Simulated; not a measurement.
## AlP: B_T against temperature, fitted and tested on a withheld row

The database entry behind the starting cell differs from later determinations by our own check (0.1 to 0.3 % short, probably kX units), so it need not match the best structure at ambient conditions.

System: AlP, 1 Al and 1 P in the cell, space group F-43m. Cell as run: a = 3.920, b = 3.920, c = 3.920 Å, angles 60.0, 60.0, 60.0°, 2 atoms. From the study “How AlP (F-43m) expands on warming”.

Method: DFT RPBE, scalar-relativistic, plane waves, PAW. Settings shared by all rows: cutoff 487.2 eV, 8×8×8 k-mesh, fixed occupations, 2×2×2 q-mesh. The program's warnings: phonon interpolation lacks quadrupole term and thermal expansion settings.

Quasi-harmonic; a, b, c are the run's own cell vectors.

The table, with one value held back:

```tsv
temperature (K)	B_T (GPa)
0	77.63
50	77.61
100	77.46
150	77.18
200	76.82
250	76.41
298.15	76.00
300	75.99
350	75.55
400	75.11
450	?
500	74.21
550	73.76
600	73.31
650	72.86
700	72.41
750	71.96
800	71.51
```

Choose a law, fit it, and give the withheld B_T (temperature = 450 K).

**Law.** Once most modes are excited, both the growth of the volume and the vibrations' own part of the curvature go almost in proportion to T, so B_T is close to a straight line. Only rows from 300 K up are used. In symbols, B_T = c0 + c1 τ, τ = T/100 K, with B_T in GPa.

**Fit.** Least squares on 10 rows: the means are 5.6 for τ and 73.667 for the value; the sums about the means are Sxx = 26.4 and Sxy = -23.687. So c1 = Sxy/Sxx = -0.89723 and c0 = 73.667 − c1 × 5.6 = 78.6915.

```tsv
temperature (K)	τ	computed	fit	computed − fit
300	3	75.99	76.000	-0.010
350	3.5	75.55	75.551	-0.001
400	4	75.11	75.103	0.007
500	5	74.21	74.205	0.005
550	5.5	73.76	73.757	0.003
600	6	73.31	73.308	0.002
650	6.5	72.86	72.860	0.000
700	7	72.41	72.411	-0.001
750	7.5	71.96	71.962	-0.002
800	8	71.51	71.514	-0.004
```

The modulus falls by 0.897 GPa for each 100 K, 1.2 % of its value at 300 K.

**Prediction.** At temperature = 450 K, τ = 4.5, so the law predicts 74.654 GPa. The computed value is 74.66 GPa, within one unit of its last digit of the prediction. The row lies between fitted rows, so this is an interpolation. The miss is of the size of the rounding of the printed values.

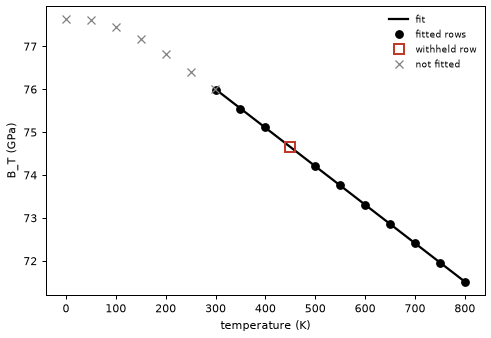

The rows, the fitted law and the withheld row.

Run time: 1.8 min on 2 threads of Arm Neoverse V1, shared host (DFPT phonons and thermal expansion, RPBE, AlP, 2 atoms, k-mesh 8×8×8, cutoff 487.2 eV, q-mesh 2×2×2).

[Logs are printed without paths, hosts, clocks, repeated set-up lines and the standing remarks that a program may print on its own settings, such as how far it seeks lower states.]

[Hosts, paths, dates, database ids (printed as entryN), source tags and the programs' standing remarks are cut or masked in the printed files.]

[A step with changed settings may run another functional than the one named; its input shows which.]

[Pressures of single members of a volume series are the stress at the run's cutoff; with an incomplete basis they can lie off −dE/dV of the same runs, and they are not shown converged.]
